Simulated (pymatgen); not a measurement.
# From the angles of a powder pattern to the lattice

A cubic substance gives the powder pattern below with Fe Kα radiation (1.9373 Å). The first five lines stand at 2θ = 35.72°, 41.49°, 60.12°, 71.94° and 75.68°. What is the lattice, and how long is the edge of its cell?

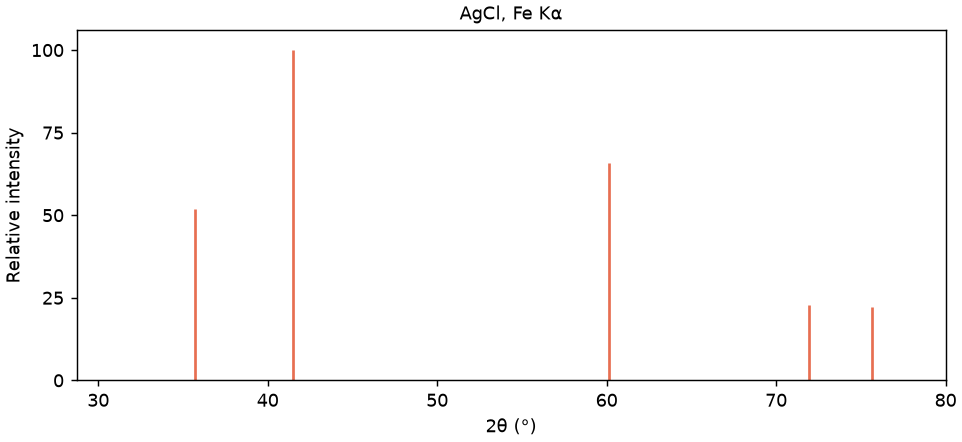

**Answer.**

For a cubic cell sin² θ = λ²(h² + k² + l²)/(4a²), so the values of sin² θ stand to each other as sums of three squares. Divided by the first they become whole only when multiplied by 3:

```
2θ (°)   sin² θ  ratio to the first  × 3  hkl  a (Å)
 35.72  0.09406               1.000    3  111  5.471
 41.49  0.12546               1.334    4  200  5.470
 60.12  0.25091               2.668    8  220  5.470
 71.94  0.34499               3.668   11  311  5.470
 75.68  0.37633               4.001   12  222  5.470
```

The sums 3, 4, 8, 11, 12 belong to indices that are all even or all odd ((111), (200), (220), (311), (222)), which marks a face-centred lattice. Each line then gives a = λ√(h² + k² + l²)/(2 sin θ); the mean is 5.470 Å. The pattern is a simulation for AgCl, whose cell in it measures 5.470 Å. Lines under 0.5 % of the strongest are left out.

The run (pymatgen, X-ray powder pattern, AgCl) took 1.9 s on 1 thread of Arm Neoverse V1, shared host.
